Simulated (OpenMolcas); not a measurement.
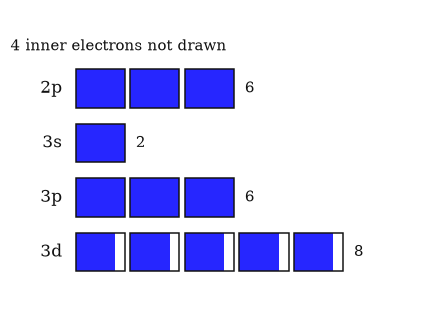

The outer shells of the leading configuration of the lowest level: a box for each of the 2l + 1 orbitals, shaded by the share of the shell that is filled, with the electron count at the right.

Cu³⁺: multiconfigurational calculation

System: Cu³⁺, among 6 point charges of −2 e at 2.13 Å, octahedron (Oh), whose field is part of the energies.
Method: state-averaged SS-CASPT2, IPEA shift 0.25, imaginary shift 0.1 hartree, closed shells 3s 3p correlated, active space 8 electrons in the shell 3d, basis ANO-RCC-VDZP, DKH2 scalar Hamiltonian, spin-orbit coupling by RASSI with atomic mean-field integrals (OpenMolcas).

**Input**
```
&GATEWAY
Coord
1

Cu 0.0 0.0 0.0
Basis=ANO-RCC-VDZP
Group=XYZ
NoMove
AngMom=0.0 0.0 0.0
AMFI
XField
3 Angstrom 0
2.130000 0.000000 0.000000 -2.000000
0.000000 2.130000 0.000000 -2.000000
0.000000 0.000000 2.130000 -2.000000
&SEWARD
&RASSCF
FileOrb=start.orb
Symmetry=1
Spin=3
nActEl=8 0 0
Inactive=3 6
Ras2=5 0
CIRoot=10 10 1
SDav=10
CIMx=300
Iter=120 100
PrWF=0.3
OrbListing=Nothing
MaxOrb=0
>>> COPY $Project.JobIph JOB001
&RASSCF
FileOrb=start.orb
Symmetry=1
Spin=1
nActEl=8 0 0
Inactive=3 6
Ras2=5 0
CIRoot=15 15 1
SDav=15
CIMx=300
Iter=120 100
PrWF=0.3
OrbListing=Nothing
MaxOrb=0
>>> COPY $Project.JobIph JOB002
&RASSI
NrOfJobIphs=2 10 15
1 2 3 4 5 6 7 8 9 10
1 2 3 4 5 6 7 8 9 10 11 12 13 14 15
IphNames
JOB001
JOB002
EJob
SpinOrbit
DIPRint=1.0
SOCoupling=1000.0
Subsets=2
Property=9
'ANGMOM' 1 'ANGMOM' 2 'ANGMOM' 3 'MLTPL  1' 1 'MLTPL  1' 2 'MLTPL  1' 3
'AMFI' 1 'AMFI' 2 'AMFI' 3
SOProperty=3
'ANGMOM' 1 'ANGMOM' 2 'ANGMOM' 3
>>> COPY JOB001 $Project.JobIph
&CASPT2
Multistate=10 1 2 3 4 5 6 7 8 9 10
NoMult
Frozen=2 3
IPEA=0.25
Imaginary=0.1
MaxIter=60
WThr=0.0 0.3 0.05
PrWF=0.5
NoMix
>>> COPY JOB002 $Project.JobIph
&CASPT2
Multistate=15 1 2 3 4 5 6 7 8 9 10 11 12 13 14 15
NoMult
Frozen=2 3
IPEA=0.25
Imaginary=0.1
MaxIter=60
WThr=0.0 0.3 0.05
PrWF=0.5
NoMix
```

The file start.orb holds starting orbitals from an earlier step. A driver script formed the levels outside the program, from RASSI's spin-orbit matrix and the CASPT2 energies (for multi-state variants, the effective Hamiltonian), averaged over the components of each term or state. The log and the time are those of the CASPT2 step.

Hardware: 1 thread of Intel Xeon (Sapphire Rapids), 256 GiB of memory available, shared host.

Command:
```bash
OMP_NUM_THREADS=1 MOLCAS_MEM=1689 MOLCAS_PROJECT=a pymolcas a.inp > a.log  # once for each step of the input, in one work folder
```

**Output (extracts)**
```
--- CASPT2 ---
Orbital specifications:
      -----------------------

      Symmetry species                           1   2
                                                ag  au
      Frozen orbitals                            2   3
      Inactive orbitals                          1   3
      Active orbitals                            5   0
      Secondary orbitals                         7  13
      Deleted orbitals                           0   0
      Number of basis functions                 15  19
Type of calculation                        SS-CASPT2
      Fock operator                              state-specific
      IPEA shift                                 0.25
      Real shift                                 0.00
      Imaginary shift                            0.10
      The input orbitals will be transformed to quasi-canonical
Reference energy:       -1659.8681466387
      E2 (Non-variational):      -0.4162252822
      Shift correction:          -0.0000771107
      E2 (Variational):          -0.4163023930
      Total energy:           -1660.2844490317
      Residual norm:              0.0000008693
      Reference weight:           0.95039
      Contributions to the CASPT2 correlation energy
      Active & Virtual Only:         -0.2017104534
      One Inactive Excited:          -0.1654101586
      Two Inactive Excited:          -0.0491046702
Reference energy:       -1659.8586033498
      E2 (Non-variational):      -0.4191886188
      Shift correction:          -0.0000801042
      E2 (Variational):          -0.4192687230
      Total energy:           -1660.2778720728
      Residual norm:              0.0000000485
      Reference weight:           0.94940
      Contributions to the CASPT2 correlation energy
      Active & Virtual Only:         -0.2034298688
      One Inactive Excited:          -0.1664763681
      Two Inactive Excited:          -0.0492823819
::    CASPT2 Root  1     Total energy:  -1660.28444903
::    CASPT2 Root  2     Total energy:  -1660.27787207
::    CASPT2 Root  3     Total energy:  -1660.27716922
::    CASPT2 Root  4     Total energy:  -1660.27571019
::    CASPT2 Root  5     Total energy:  -1660.26531313
::    CASPT2 Root  6     Total energy:  -1660.26477915
::    CASPT2 Root  7     Total energy:  -1660.26518880
::    CASPT2 Root  8     Total energy:  -1660.18571012
::    CASPT2 Root  9     Total energy:  -1660.18536631
::    CASPT2 Root 10     Total energy:  -1660.18537470
--- CASPT2 ---
Orbital specifications:
      -----------------------

      Symmetry species                           1   2
                                                ag  au
      Frozen orbitals                            2   3
      Inactive orbitals                          1   3
      Active orbitals                            5   0
      Secondary orbitals                         7  13
      Deleted orbitals                           0   0
      Number of basis functions                 15  19
Type of calculation                        SS-CASPT2
      Fock operator                              state-specific
      IPEA shift                                 0.25
      Real shift                                 0.00
      Imaginary shift                            0.10
      The input orbitals will be transformed to quasi-canonical
Reference energy:       -1659.7781817048
      E2 (Non-variational):      -0.4321649310
      Shift correction:          -0.0000832250
      E2 (Variational):          -0.4322481560
      Total energy:           -1660.2104298608
      Residual norm:              0.0000000366
      Reference weight:           0.94751
      Contributions to the CASPT2 correlation energy
      Active & Virtual Only:         -0.2076552130
      One Inactive Excited:          -0.1674754853
      Two Inactive Excited:          -0.0570342326
Reference energy:       -1659.7781817048
      E2 (Non-variational):      -0.4321160243
      Shift correction:          -0.0000831941
      E2 (Variational):          -0.4321992185
      Total energy:           -1660.2103809233
      Residual norm:              0.0000000358
      Reference weight:           0.94753
      Contributions to the CASPT2 correlation energy
      Active & Virtual Only:         -0.2076173598
      One Inactive Excited:          -0.1674643797
      Two Inactive Excited:          -0.0570342849
::    CASPT2 Root  1     Total energy:  -1660.21042986
::    CASPT2 Root  2     Total energy:  -1660.21038092
::    CASPT2 Root  3     Total energy:  -1660.20389326
::    CASPT2 Root  4     Total energy:  -1660.20405965
::    CASPT2 Root  5     Total energy:  -1660.20399803
::    CASPT2 Root  6     Total energy:  -1660.15880957
::    CASPT2 Root  7     Total energy:  -1660.15246861
::    CASPT2 Root  8     Total energy:  -1660.15245986
::    CASPT2 Root  9     Total energy:  -1660.15224647
::    CASPT2 Root 10     Total energy:  -1660.15200571
::    CASPT2 Root 11     Total energy:  -1660.15201412
::    CASPT2 Root 12     Total energy:  -1660.14945711
::    CASPT2 Root 13     Total energy:  -1660.14939611
::    CASPT2 Root 14     Total energy:  -1660.14956002
::    CASPT2 Root 15     Total energy:  -1659.99681629
```

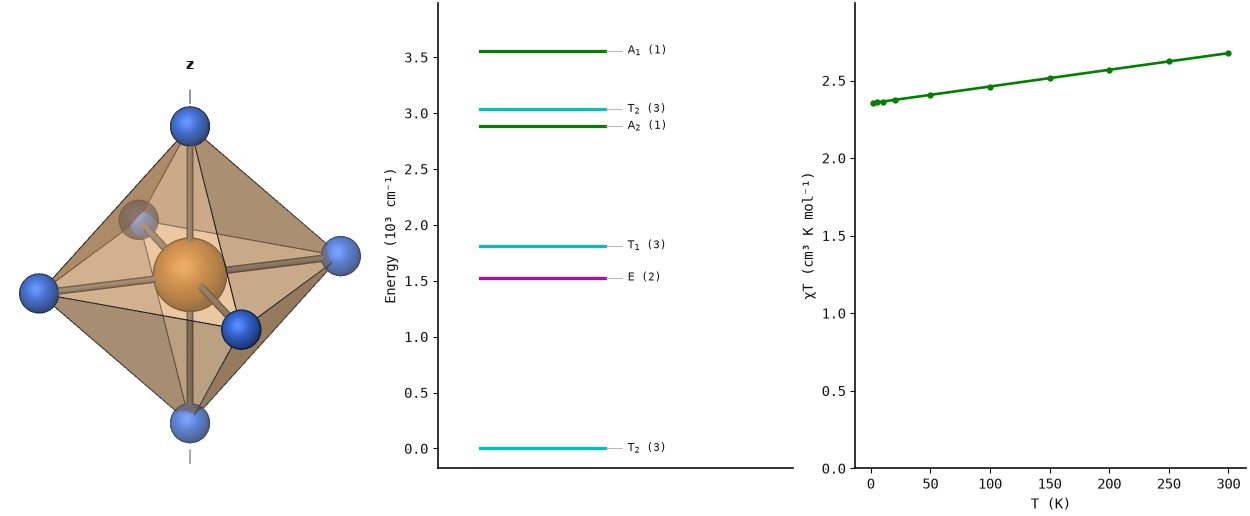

Cu³⁺ (3d⁸) among 6 point charges of −2 e at 2.13 Å, arranged as: octahedron (Oh), with its levels and susceptibility. Labels give the representation in O, Td, D4 or D3 as the site allows (double group for half-integer spin) where it could be assigned and, in brackets, the degeneracy; spin-free states, where drawn, share the zero of the spin-orbit levels. Powder susceptibility by Van Vleck's formula. The ground level is T₂, 3-fold degenerate, 100 % from states of spin multiplicity 3. The next level lies at 1,530 cm⁻¹ (E). χT is 2.36 cm³ K mol⁻¹ at 2 K and 2.68 at 300 K, an effective moment of 4.63 μB.

**Summary**

```tsv
quantity	value
outcome	converged; degenerate states are split by up to 474 cm⁻¹
energy of the lowest spin-free term	−1660.28445 hartree
energy of the lowest spin-orbit level	−1660.28791 hartree
CASPT2 correlation energy	−0.4163 hartree
largest spread among components of a term	474.5 cm⁻¹
lowest reference weight	0.943
wall time	2.3 s
```

**Notes**

The components of ³T2, which symmetry makes degenerate, are split by 474 cm⁻¹ in CASPT2, and those of 2 more by over 50 cm⁻¹. This is an artefact; the levels of such states rest on averages and are uncertain by about as much. To bear in mind: point charges lack covalency, field too small at true ligand charges.
